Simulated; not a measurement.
InSe: geometry relaxation

InSe (4 atoms in the cell), computed with DFT PBEsol, scalar-relativistic, plane waves, PAW, no spin polarisation.

The structure derives from an entry of the Crystallography Open Database. It belongs to a series of runs on one base structure; here: cell and atoms relaxed tightly for response. Figures and captions count atoms from 1; the log counts them from 0 in places.

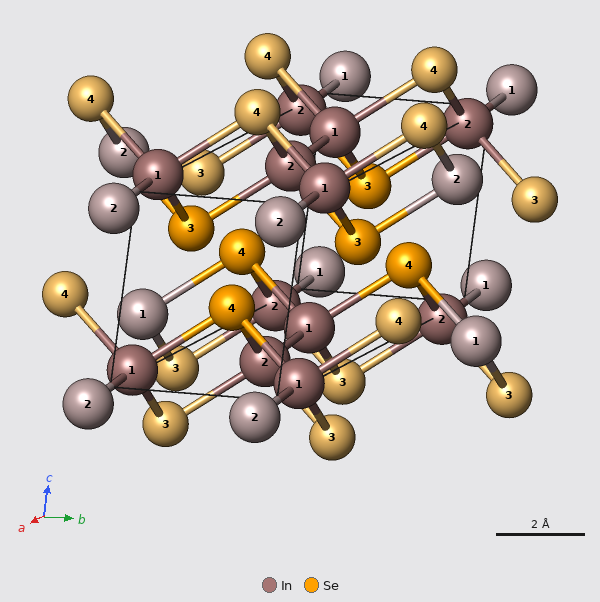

The structure as given in the input (ball-and-stick view of the cell 2 times as large as that of the calculation, set on its symmetry axes, seen slightly off an axis; neighbours outside the cell are drawn fainter; atoms are numbered from 1 in the order of the input). An atom can appear more than once, as a periodic image.

### Input file
```yaml
crystal:
  lattice:
    - [5.8749264857, -2.0552742428, -0.0052949053]
    - [5.8749264857, 2.0552742428, -0.0052949053]
    - [-1.6051187415, 0.0, 4.2720904172]
  atoms:
    - { symbol: In, position: [0.8858026585, 0.8858026585, 0.0290539273] }
    - { symbol: In, position: [0.1141973415, 0.1141973415, 0.9709460727] }
    - { symbol: Se, position: [0.6547212209, 0.6547212209, 0.637486778] }
    - { symbol: Se, position: [0.3452787791, 0.3452787791, 0.362513222] }
basis:
  ecutwfc: 420
kpoints:
  mp_grid: { grid: [8, 8, 6] }
hamiltonian:
  xc: pbesol
scf:
  occupations: { method: fixed }
output:
  forces: true
  stress: true
  eigenvalues: true
relax:
  adjacent_minimum: "off"
  f_tol: 0.001
  max_steps: 60
  cell: { stress_tol: 0.01 }
```

Command:
```bash
dft run input.yaml --threads 4 --pin off --max-ram 12288MiB --backend cpu --events-out ev --progress --plain --runs-dir out
```

### The program's output
```
Engine: dft, aarch64-unknown-linux-gnu
Pseudopotentials: kind: paw
Pseudopotential: In, paw, valence charge 13, recommended cutoff 420 eV (normal), In.paw
Pseudopotential: Se, paw, valence charge 16, recommended cutoff 420 eV (normal), Se.paw
Functional definition: PBEsol
  exchange = pbesol_x
  correlation = pbesol_c
Crystal: 4 atoms, lattice volume = 103.133 Å³
Basis set: ecut = 420 eV, 2029 PW (Γ), exchange–correlation on 90×90×64 points (8 copies of the dense FFT grid, shifted against one another)
Bands: 35, of which v1, the nominal top of the filled ones, is band 29 counted from 1 (28 counted from 0)
Symmetry: 4 space group operations
Space group: C2/m (ITA 12), of the structure as read, at distance tolerance 4.7e-5 Å
k-points: 114 of 384
Non-local potential: In, projectors of the file, l = 0: 2, l = 1: 2, l = 2: 2, l = 3: 2
Non-local potential: Se, projectors of the file, l = 0: 2, l = 1: 2, l = 2: 3, l = 3: 1
PAW form: soft (Blöchl's): semilocal exchange-correlation on the pseudo side does not see the compensation charge
PAW frozen core: In, regenerated for the run's functional, and the local potential with it (the file was generated under x = pbe(κ = 0.804, μ = 0.2195149727645171), c = pbe(β = 0.06672455060314922))
PAW frozen core: Se, regenerated for the run's functional, and the local potential with it (the file was generated under x = pbe(κ = 0.804, μ = 0.2195149727645171), c = pbe(β = 0.06672455060314922))
PAW one-centre angular grid: In, 590 points (default); XC on 64 Gauss nodes
PAW one-centre angular grid: Se, 590 points (default); XC on 64 Gauss nodes
Initial density: superposition of atomic densities (neutral atoms: chi_scale 0, normalization atom), corrected by the library's trained network
Initial wavefunctions: pseudopotential atomic-orbital guess
Functional: x = pbesol(κ = 0.804, μ = 0.12345679012345678), c = pbesol(β = 0.046)
SCF iter   1: F=—  HF=-21901.123108 eV  |F-HF|=—  |Δ(HF+E_count)|=         —  Δρ=3.71e-3  dr2=2.10e-2  ethr=1.77e-3  ⟨swp⟩=5.0  Hψ=13597  notcnv=0  defer=446
preconditioner: auto → Resta (q_TF=auto, 2.479 Å⁻¹)  ε∞=3.6  [insulator: Δε(μ)=0.677 eV  Ē_g=13.918 eV  n_scr=32 (ndim 8)  ℏωp=22.5 eV  f_vac=0.011  ε∞_Penn≈3.6]
SCF iter   2: F=—  HF=-21901.114249 eV  |F-HF|=—  |Δ(HF+E_count)|=   8.86e-3  Δρ=1.68e-3  dr2=3.14e-3  ethr=3.62e-5  ⟨swp⟩=2.6  Hψ=7393  notcnv=0  defer=456
SCF iter   3: F=—  HF=-21901.113584 eV  |F-HF|=—  |Δ(HF+E_count)|=   6.64e-4  Δρ=4.40e-4  dr2=2.46e-4  ethr=5.42e-6  ⟨swp⟩=2.0  Hψ=6194  notcnv=0  defer=456
SCF iter   4: F=—  HF=-21901.113601 eV  |F-HF|=—  |Δ(HF+E_count)|=   1.66e-5  Δρ=2.04e-4  dr2=4.44e-5  ethr=4.23e-7  ⟨swp⟩=2.0  Hψ=4535  notcnv=0  defer=451
SCF iter   5: F=—  HF=-21901.113618 eV  |F-HF|=—  |Δ(HF+E_count)|=   1.68e-5  Δρ=3.25e-5  dr2=1.62e-6  ethr=7.65e-8  ⟨swp⟩=2.8  Hψ=7010  notcnv=0  defer=190
SCF iter   6: F=—  HF=-21901.113618 eV  |F-HF|=—  |Δ(HF+E_count)|=   7.85e-7  Δρ=1.91e-5  dr2=3.09e-7  ethr=2.79e-9  ⟨swp⟩=2.0  Hψ=7106  notcnv=0  defer=190
SCF iter   7: F=-21901.113618 eV  HF=-21901.113618 eV  |F-HF|=1.07e-8  |Δ(HF+E_count)|=   2.96e-7  Δρ=5.05e-6  dr2=2.77e-8  ethr=1.72e-10  ⟨swp⟩=10.1  Hψ=21292  notcnv=0
SCF 1 converged in 7 iterations: F = -21901.113618 eV  dr2 = 2.77e-8
  greatest PAW one-centre occupation: 1.000 electrons in one spin orbital (limit 2), on the Se atom at site 3 (counted from 0), in its partial waves of l = 2
relax step   1: F+E_penalty+E_count = -21901.11361813 eV  Δ(F+E_penalty+E_count) = +0.000e0 eV  max|allowed force component| = 1.309e-3 eV/Å  Δτ_max = 0.0000 Å  P = +0.001 GPa  Ω = 103.133 Å³  (7 SCF iters, dr2 threshold 1.00e-7 eV, accepted)
Crystal: 4 atoms, lattice volume = 103.108 Å³
Initial density: handed on by an earlier stage of this run
Initial wavefunctions: those handed on with the density
iter 1 solved again at ethr=5.87e-9 eV; its pass at ethr=3.10e-3 eV (dr2=3.40e-6 eV) is discarded
SCF iter   1: F=—  HF=-21901.113625 eV  |F-HF|=—  |Δ(HF+E_count)|=         —  Δρ=6.29e-5  dr2=3.29e-6  ethr=5.87e-9  ⟨swp⟩=2.0  Hψ=15846  notcnv=0  defer=189
preconditioner: auto → Resta (q_TF=auto, 2.479 Å⁻¹)  ε∞=3.6  [insulator: Δε(μ)=0.691 eV  Ē_g=13.941 eV  n_scr=32 (ndim 8)  ℏωp=22.5 eV  f_vac=0.007  ε∞_Penn≈3.6]
SCF iter   2: F=—  HF=-21901.113621 eV  |F-HF|=—  |Δ(HF+E_count)|=   3.42e-6  Δρ=2.69e-5  dr2=4.99e-7  ethr=5.67e-9  ⟨swp⟩=2.1  Hψ=4719  notcnv=0  defer=189
SCF iter   3: F=—  HF=-21901.113621 eV  |F-HF|=—  |Δ(HF+E_count)|=   1.61e-7  Δρ=4.94e-6  dr2=1.95e-8  ethr=8.61e-10  ⟨swp⟩=2.0  Hψ=6687  notcnv=0  defer=189
SCF iter   4: F=—  HF=-21901.113621 eV  |F-HF|=—  |Δ(HF+E_count)|=   1.07e-8  Δρ=1.58e-6  dr2=2.53e-9  ethr=3.37e-11  ⟨swp⟩=2.0  Hψ=7107  notcnv=0  defer=189
SCF iter   5: F=—  HF=-21901.113621 eV  |F-HF|=—  |Δ(HF+E_count)|=  7.02e-10  Δρ=4.86e-7  dr2=1.92e-10  ethr=4.36e-12  ⟨swp⟩=2.0  Hψ=7107  notcnv=0  defer=189
SCF iter   6: F=-21901.113621 eV  HF=-21901.113621 eV  |F-HF|=1.09e-11  |Δ(HF+E_count)|=    0.00e0  Δρ=1.38e-7  dr2=2.55e-11  ethr=1.00e-12  ⟨swp⟩=7.2  Hψ=19464  notcnv=0
SCF 2 converged in 6 iterations: F = -21901.113621 eV  dr2 = 2.55e-11
relax step   2: F+E_penalty+E_count = -21901.11362130 eV  Δ(F+E_penalty+E_count) = -3.166e-6 eV  max|allowed force component| = 2.980e-3 eV/Å  Δτ_max = 0.0009 Å  P = +0.001 GPa  Ω = 103.108 Å³  energy of the carried Pulay correction = +4.882e-6 eV  (6 SCF iters, dr2 threshold 1.07e-10 eV, rejected (line search))
Crystal: 4 atoms, lattice volume = 103.127 Å³
iter 1 solved again at ethr=3.15e-9 eV; its pass at ethr=3.10e-3 eV (dr2=1.83e-6 eV) is discarded
SCF iter   1: F=—  HF=-21901.113623 eV  |F-HF|=—  |Δ(HF+E_count)|=         —  Δρ=4.58e-5  dr2=1.76e-6  ethr=3.15e-9  ⟨swp⟩=2.0  Hψ=15846  notcnv=0  defer=189
preconditioner: auto → Resta (q_TF=auto, 2.479 Å⁻¹)  ε∞=3.6  [insulator: Δε(μ)=0.692 eV  Ē_g=13.941 eV  n_scr=32 (ndim 8)  ℏωp=22.5 eV  f_vac=0.007  ε∞_Penn≈3.6]
SCF iter   2: F=—  HF=-21901.113620 eV  |F-HF|=—  |Δ(HF+E_count)|=   2.99e-6  Δρ=1.95e-5  dr2=2.68e-7  ethr=3.04e-9  ⟨swp⟩=2.1  Hψ=4813  notcnv=0  defer=189
SCF iter   3: F=—  HF=-21901.113620 eV  |F-HF|=—  |Δ(HF+E_count)|=   9.22e-8  Δρ=3.57e-6  dr2=1.09e-8  ethr=4.61e-10  ⟨swp⟩=2.0  Hψ=6703  notcnv=0  defer=189
SCF iter   4: F=—  HF=-21901.113620 eV  |F-HF|=—  |Δ(HF+E_count)|=   4.08e-9  Δρ=1.21e-6  dr2=1.56e-9  ethr=1.88e-11  ⟨swp⟩=2.0  Hψ=7107  notcnv=0  defer=189
SCF iter   5: F=—  HF=-21901.113620 eV  |F-HF|=—  |Δ(HF+E_count)|=  5.28e-10  Δρ=3.93e-7  dr2=1.03e-10  ethr=2.69e-12  ⟨swp⟩=2.0  Hψ=7107  notcnv=0  defer=189
SCF iter   6: F=—  HF=-21901.113620 eV  |F-HF|=—  |Δ(HF+E_count)|=  3.64e-12  Δρ=8.92e-8  dr2=1.05e-11  ethr=1.00e-12  ⟨swp⟩=1.0  Hψ=3801  notcnv=0  defer=189
SCF iter   7: F=-21901.113620 eV  HF=-21901.113620 eV  |F-HF|=3.64e-12  |Δ(HF+E_count)|=    0.00e0  Δρ=2.21e-8  dr2=5.39e-13  ethr=1.00e-12  ⟨swp⟩=8.0  Hψ=20168  notcnv=0
SCF 3 converged in 7 iterations: F = -21901.113620 eV  dr2 = 5.39e-13
relax step   3: F+E_penalty+E_count = -21901.11361975 eV  Δ(F+E_penalty+E_count) = -1.618e-6 eV  max|allowed force component| = 1.372e-4 eV/Å  Δτ_max = 0.0003 Å  P = +0.000 GPa  Ω = 103.127 Å³  energy of the carried Pulay correction = +1.198e-6 eV  (7 SCF iters, accepted)
Initial wavefunctions: pseudopotential atomic-orbital guess (no wavefunctions were taken with the density)
iter 1 solved again at ethr=1.57e-7 eV; its pass at ethr=3.10e-3 eV (dr2=9.12e-5 eV) is discarded
SCF iter   1: F=—  HF=-21901.113620 eV  |F-HF|=—  |Δ(HF+E_count)|=         —  Δρ=8.84e-7  dr2=3.46e-10  ethr=1.57e-7  ⟨swp⟩=2.6  Hψ=22463  notcnv=0  defer=455
eigensolver tolerance schedule: the retry pair's looser diagonalisation over-reported the residual by 263789.30 of it (diagonalisation noise at an unbounded share of the residual, at the tolerance the schedule requests for it); recorded, not acted on — ethr = c·dr2/N_el stays at c = 1.0e-1
preconditioner: auto → Resta (q_TF=auto, 2.479 Å⁻¹)  ε∞=3.6  [insulator: Δε(μ)=0.692 eV  Ē_g=13.943 eV  n_scr=32 (ndim 8)  ℏωp=22.5 eV  f_vac=0.007  ε∞_Penn≈3.6]
SCF iter   2: F=—  HF=-21901.113618 eV  |F-HF|=—  |Δ(HF+E_count)|=   2.48e-6  Δρ=5.67e-7  dr2=1.28e-10  ethr=1.00e-12  ⟨swp⟩=3.9  Hψ=11243  notcnv=0  defer=387
SCF iter   3: F=—  HF=-21901.113618 eV  |F-HF|=—  |Δ(HF+E_count)|=  6.55e-11  Δρ=3.62e-7  dr2=5.00e-11  ethr=1.00e-12  ⟨swp⟩=1.0  Hψ=3800  notcnv=0  defer=387
SCF iter   4: F=—  HF=-21901.113618 eV  |F-HF|=—  |Δ(HF+E_count)|=  7.28e-12  Δρ=2.02e-7  dr2=1.59e-11  ethr=1.00e-12  ⟨swp⟩=1.0  Hψ=3800  notcnv=0  defer=387
SCF iter   5: F=—  HF=-21901.113618 eV  |F-HF|=—  |Δ(HF+E_count)|=  1.46e-11  Δρ=1.38e-7  dr2=7.98e-12  ethr=1.00e-12  ⟨swp⟩=1.0  Hψ=3800  notcnv=0  defer=387
SCF iter   6: F=—  HF=-21901.113618 eV  |F-HF|=—  |Δ(HF+E_count)|=  3.64e-12  Δρ=7.67e-8  dr2=2.49e-12  ethr=1.00e-12  ⟨swp⟩=1.0  Hψ=3800  notcnv=0  defer=387
SCF iter   7: F=-21901.113618 eV  HF=-21901.113618 eV  |F-HF|=7.28e-12  |Δ(HF+E_count)|=  3.64e-12  Δρ=4.03e-8  dr2=6.92e-13  ethr=1.00e-12  ⟨swp⟩=9.8  Hψ=20969  notcnv=0
SCF 4 converged in 7 iterations: F = -21901.113618 eV  dr2 = 6.92e-13
relax step   4: F+E_penalty+E_count = -21901.11361800 eV  Δ(F+E_penalty+E_count) = +1.747e-6 eV  max|allowed force component| = 1.382e-4 eV/Å  Δτ_max = 0.0000 Å  P = +0.000 GPa  Ω = 103.127 Å³  stress off target by 1.13e-3 GPa  SCF on the basis re-selected at this cell (its energy is not comparable with the rows above)  (7 SCF iters)
```

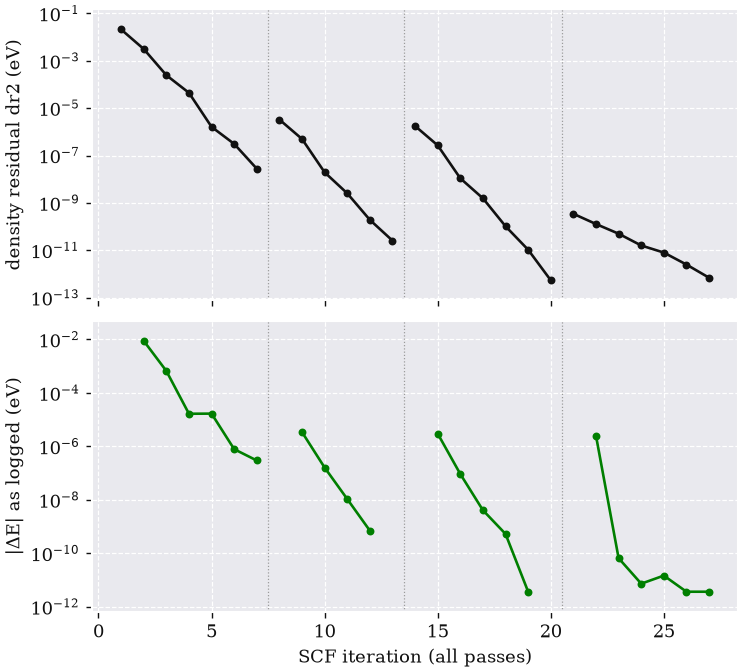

Convergence of the self-consistent field: density residual dr2 and size of the energy change against the SCF iteration. The dotted lines part the SCF passes of the relaxation: geometry steps, rejected trials and re-solves on a re-selected basis. The passes take 7, 6, 7 and 7 iterations.

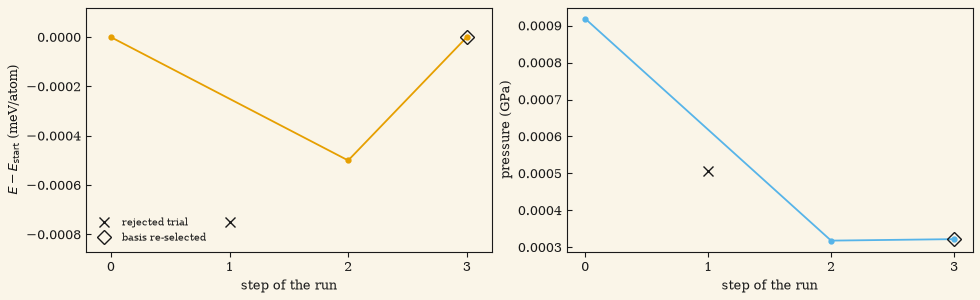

Progress of the relaxation, step by step (the first geometry is step 0 here and step 1 in the log). The atoms keep their places (all moves are under 0.005 Å). The lattice vectors keep their values. The space group stays C2/m (No. 12). After 2 geometry steps the energy has fallen by next to nothing (0.0 meV per atom). Largest force component: 0.0013 eV/Å at the start, 0.00014 eV/Å at the end. The pressure goes from 0.00 to 0.00 GPa. The line search rejected the trial step at point 1 (counted from 0) and went back. A last SCF at the same geometry on a re-selected plane-wave basis shifts the energy by +0.0 meV per atom. (Atoms are counted from 1 in the order of the input.)

```
basis re-selected at this cell: Δ(F+E_penalty+E_count) = +1.747e-6 eV, ΔP = +0.000 GPa vs the last step (what re-selecting the basis moved, of the pressure what is left beyond the Pulay correction that the steps carried, after the strain that the cell walked since its last selection, with what the two solves' SCF thresholds leave and, on support functions, any second-order correction that the steps lacked; it is no measure of the basis error at this ecutwfc). This SCF's stress stands 1.13e-3 GPa from its target on what of the cell is left free (relax.cell.stress_tol is 1.00e-2 GPa) and its largest allowed force component is 1.38e-4 eV/Å (relax.f_tol is 1.00e-3 eV/Å): within both
SCF converged after 7 iterations
Free energy (F): -21901.113618 eV
Harris-Foulkes:  -21901.113618 eV  (|F-HF|=7.28e-12)
Internal energy: -21901.113618 eV  (E = F + TS)
E sigma→0 (E₀):  -21901.113618 eV
Fermi energy:    8.561020 eV
--- Per-component energies (eV) ---
  E_band       = -827.925724
  E_kinetic    = 723.148936
  E_local      = -7248.872394  (includes V_loc(G=0)·N_el)
  E_nonlocal   = -448.267816
  E_hartree    = 3355.825599
  E_xc         = -633.602542
  E_vxc        = -395.905285  (∫ρ·V_xc dr)
  E_paw        = -11903.624010  (= ΣΔE_a)
  E_vpaw       = -169.679184  (= ΣTr[D̂ρ^β])
  E_aug_tail   = -0.001158  (compensation charges beyond the density's cutoff)
  E_ewald      = -5748.208938
  E_core_change = 2.488706  (= ΣΔE_core)
  E_smearing   = -0.000000  (= −TS)
  E_closure    = -0.000000  (closes the sum)
  Σ components = -21901.113618   (vs F -21901.113618, Δ=0.00e0)
--- Forces (eV/Å), atoms counted from 1 ---
  atom   1  In    -0.00013823     0.00000000    -0.00010177
  atom   2  In     0.00013823     0.00000000     0.00010177
  atom   3  Se     0.00012587     0.00000000    -0.00002156
  atom   4  Se    -0.00012587     0.00000000     0.00002156
  max |Σ_I F_I| component: 3.39e-21 eV/Å
--- Stress (GPa, compression-positive) ---
        0.001125       0.000000       0.000018
        0.000000       0.000644       0.000000
        0.000018       0.000000      -0.000804
  P = ⅓ Tr σ = 0.0003 GPa (0.003 kbar)
--- Band table (eV; the first three rows and the last of 114) ---
  k-point 0: bands = ["-38.7544", "-38.7536", "-38.7524", "-38.7520", "-38.7346", "-38.7344", "-38.7284", "-38.7280", "-38.7214", "-38.7213", "-6.0891", "-5.9839", "-5.7531", "-5.7363", "-5.6996", "-5.6945", "-5.6582", "-5.5881", "-5.5684", "-5.4243", "-5.0669", "-3.0586", "3.8636", "4.2934", "4.8032", "5.8813", "6.1547", "6.6638", "7.0146", "11.1451", "11.8956", "12.3978", "13.4996", "13.7142", "13.9518"]
  k-point 1: bands = ["-38.7544", "-38.7536", "-38.7524", "-38.7520", "-38.7346", "-38.7344", "-38.7284", "-38.7280", "-38.7214", "-38.7213", "-6.0915", "-5.9832", "-5.7555", "-5.7334", "-5.6993", "-5.6991", "-5.6574", "-5.5876", "-5.5653", "-5.4279", "-4.9268", "-3.1848", "3.3687", "4.0238", "4.7513", "6.2448", "6.4408", "7.1098", "7.4038", "10.8043", "10.9466", "12.7629", "12.8531", "13.7681", "14.9470"]
  k-point 2: bands = ["-38.7544", "-38.7536", "-38.7523", "-38.7520", "-38.7345", "-38.7344", "-38.7283", "-38.7281", "-38.7214", "-38.7213", "-6.0936", "-5.9831", "-5.7601", "-5.7265", "-5.7083", "-5.6954", "-5.6565", "-5.5867", "-5.5609", "-5.4344", "-4.5529", "-3.5325", "2.5748", "3.5111", "5.4649", "6.4821", "7.2397", "7.2506", "8.0749", "9.8815", "10.2902", "12.1199", "12.8209", "14.6387", "14.6678"]
  k-point 113: bands = ["-38.7546", "-38.7534", "-38.7526", "-38.7518", "-38.7346", "-38.7343", "-38.7283", "-38.7281", "-38.7214", "-38.7212", "-6.0877", "-5.8740", "-5.8350", "-5.8078", "-5.7365", "-5.6980", "-5.6547", "-5.6210", "-5.4853", "-5.4201", "-4.4358", "-3.5044", "2.0942", "3.0670", "5.9276", "6.8999", "6.9331", "7.3099", "8.1238", "10.5165", "11.4785", "11.6179", "12.4332", "13.4592", "14.3305"]
--- Relaxed structure (3 steps of the walk, 2 accepted, 1 SCFs on fresh bases) ---
  F+E_penalty+E_count = -21901.11361800 eV   max|allowed force component| = 1.382e-4 eV/Å   (the final SCF, on the basis selected at the relaxed cell)
  cell:  # Å, volume = 103.1265 Å³
    - [5.874599801851713, -2.055309440193414, -0.005385239482397555]
    - [5.874599801851713, 2.055309440193414, -0.005385239482397555]
    - [-1.605095227752235, 1.624506240985222e-20, 4.272032052994384]
  atoms:
    - { symbol: In, position: [0.8858004618847339, 0.8858004618847339, 0.029062342885340122] }
    - { symbol: In, position: [0.11419953811526584, 0.11419953811526584, 0.9709376571146598] }
    - { symbol: Se, position: [0.6547072586441945, 0.6547072586441945, 0.6374291190109093] }
    - { symbol: Se, position: [0.34529274135580573, 0.34529274135580573, 0.3625708809890908] }
```

### Trajectory as extended XYZ (Å, eV, eV/Å), 4 frames, from step=1 to step=4
```
4
Lattice="5.8749 -2.0553 -0.0053 5.8749 2.0553 -0.0053 -1.6051 0.0000 4.2721" Properties=species:S:1:pos:R:3:forces:R:3 step=1 energy=-21901.11362 pressure_GPa=0.00
In   10.3614    0.0000    0.1147    0.0004   0.0000  -0.0002
In   -0.2167    0.0000    4.1468   -0.0004   0.0000   0.0002
Se    6.6696    0.0000    2.7165   -0.0003   0.0000  -0.0013
Se    3.4751    0.0000    1.5450    0.0003   0.0000   0.0013
4
Lattice="5.8740 -2.0553 -0.0055 5.8740 2.0553 -0.0055 -1.6050 0.0000 4.2718" Properties=species:S:1:pos:R:3:forces:R:3 step=2 energy=-21901.11362 pressure_GPa=0.00 accepted=F
In   10.3595    0.0000    0.1145   -0.0002   0.0000  -0.0002
In   -0.2166    0.0000    4.1464    0.0002   0.0000   0.0002
Se    6.6683    0.0000    2.7152    0.0012   0.0000   0.0030
Se    3.4747    0.0000    1.5457   -0.0012   0.0000  -0.0030
4
Lattice="5.8746 -2.0553 -0.0054 5.8746 2.0553 -0.0054 -1.6051 0.0000 4.2720" Properties=species:S:1:pos:R:3:forces:R:3 step=3 energy=-21901.11362 pressure_GPa=0.00
In   10.3608    0.0000    0.1146   -0.0001   0.0000  -0.0001
In   -0.2167    0.0000    4.1466    0.0001   0.0000   0.0001
Se    6.6692    0.0000    2.7161    0.0001   0.0000   0.0000
Se    3.4750    0.0000    1.5452   -0.0001   0.0000   0.0000
4
Lattice="5.8746 -2.0553 -0.0054 5.8746 2.0553 -0.0054 -1.6051 0.0000 4.2720" Properties=species:S:1:pos:R:3:forces:R:3 step=4 energy=-21901.11362 pressure_GPa=0.00
In   10.3608    0.0000    0.1146   -0.0001   0.0000  -0.0001
In   -0.2167    0.0000    4.1466    0.0001   0.0000   0.0001
Se    6.6692    0.0000    2.7161    0.0001   0.0000   0.0000
Se    3.4750    0.0000    1.5452   -0.0001   0.0000   0.0000
```

### Key numbers

```json
{"quantity": "outcome", "value": "converged"}
{"quantity": "space group (tolerance 0.01 Å)", "value": "C2/m (12)"}
{"quantity": "electrons treated", "value": "58"}
{"quantity": "free energy", "value": "−21901.1136 eV"}
{"quantity": "Fermi energy", "value": "8.561 eV"}
{"quantity": "gap on the k-point mesh", "value": "0.69 eV"}
{"quantity": "pressure", "value": "0.00 GPa"}
{"quantity": "final volume", "value": "103.13 Å³"}
{"quantity": "largest force (length of the vector) at the end", "value": "under 0.001 eV/Å"}
{"quantity": "final cell", "value": "a = 6.224 Å, b = 6.224 Å, c = 4.564 Å, α = 109.44°, β = 109.44°, γ = 38.57°"}
{"quantity": "hardware", "value": "4 threads of Arm Neoverse V2, 24 GiB of memory available, shared host"}
{"quantity": "wall time", "value": "22 s (CPU time 85 s)"}
{"quantity": "peak memory", "value": "0.66 GiB"}
```
